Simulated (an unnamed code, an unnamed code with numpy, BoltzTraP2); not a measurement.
## HfO2: hole mobility, acoustic against temperature, fitted and tested on a withheld row

System: HfO2, 1 Hf and 2 O in the cell, space group Fm-3m. Cell as run: a = 3.617, b = 3.617, c = 3.617 Å, angles 60.0, 60.0, 60.0°, 3 atoms. From the study “What limits the mobility in HfO2”.

Method: DFT LDA, scalar-relativistic, plane waves, PAW (unnamed code). Settings shared by all rows: cutoff 420 eV. The relaxation-time mobilities include in-scattering, computed again from the inputs after a first pass without it. The continuum model cannot tell whether a carrier traps itself on a few atoms, as holes do in many halides and oxides. Two models stand side by side: the polaron model dresses the carrier and counts polar modes alone, while the relaxation-time model keeps the bare mass and adds acoustic and impurity scattering, so their mobilities need not agree. Hellwarth's formula also reads low where kT is well under the phonon energy, by about 3kT/2ħω. These are closed-form models on parabolic, isotropic bands, good for trends.

Models at n = N_ionised = 1e16 cm^-3; no intervalley or optical deformation scattering.

The table, with one value held back:

```csv
temperature (K),"hole mobility, acoustic (cm²/Vs)"
100,4560
150,2480
200,1610
300,?
400,570
500,408
700,246
```

Q: Choose a law, fit it, and give the withheld hole mobility, acoustic (temperature = 300 K).

**Law.** Phonon-limited mobilities often follow a power of the temperature over a limited range, a straight line of ln μ against ln T. Only rows from 200 K up are used. In symbols, ln μ = c0 + c1 ln T, with hole mobility, acoustic in cm²/Vs.

**Fit.** Least squares on 4 rows: the means are 6.01388 for ln T and 6.31155 for ln μ; the sums about the means are Sxx = 0.841449 and Sxy = -1.26159. So c1 = Sxy/Sxx = -1.4993 and c0 = 6.31155 − c1 × 6.01388 = 15.328.

```csv
temperature (K),ln T,ln μ,computed,fit,computed − fit
200,5.2983,7.3840,1610,1610.4,-0.4
400,5.9915,6.3456,570,569.6,0.4
500,6.2146,6.0113,408,407.7,0.3
700,6.5511,5.5053,246,246.1,-0.1
```

The exponent is c1 = -1.5, so μ goes as T^-1.5 over this range. This recovers the T^(−3/2) law that the deformation-potential formula has built in.

**Prediction.** At temperature = 300 K, ln T = 5.7038, the fit gives ln μ = 6.7763, so the law predicts 876.8 cm²/Vs. The computed value is 877 cm²/Vs, within one unit of its last digit of the prediction. The row lies between fitted rows, so this is an interpolation.

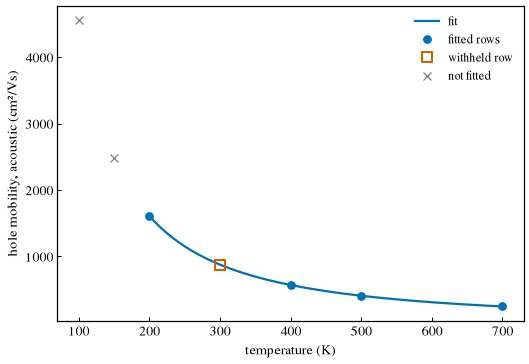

The rows, the fitted law and the withheld row.

Measured cost of this study's runs, whether or not they are used above (LDA, HfO2, 3 atoms), all on 2 threads of Arm Neoverse V2, shared host:

| program | run | k-mesh | cutoff | dense mesh | runs | wall time |
| --- | --- | --- | --- | --- | --- | --- |
| unnamed code | SCF | 6×6×6 | 420 eV | – | 2 | 0.62 to 3 s each |
| unnamed code | SCF | 8×8×8 | 420 eV | – | 1 | 0.96 s |
| unnamed code | SCF, dense-mesh levels and bands, from a saved state | 8×8×8 | 420 eV | 20×20×20 | 1 | 3.9 s |
| unnamed code | SCF and states at listed k-points, from a saved state | 8×8×8 | 420 eV | – | 3 | 1.1 to 3.7 s each |
| BoltzTraP2 | BoltzTraP2 interpolation and integration | – | – | 20×20×20 | 1 | 8.3 s |
| unnamed code | SCF and states at listed k-points | 6×6×6 | 420 eV | – | 4 | 0.83 to 1.2 s each |
| unnamed code | relaxation of atoms and states at listed k-points | 6×6×6 | 420 eV | – | 2 | 2.3 to 2.6 s each |
| unnamed code | DFPT phonons | 8×8×8 | 420 eV | – | 1 | 20 s |

[Launcher and loader lines and one remark on files are left out of these logs.]

[Logs are printed without paths, hosts, clocks, repeated set-up lines and the standing remarks that a program may print on its own settings, such as how far it seeks lower states.]

[Hosts, paths, dates, database ids (printed as entryN), source tags and the programs' standing remarks are cut or masked in the printed files.]
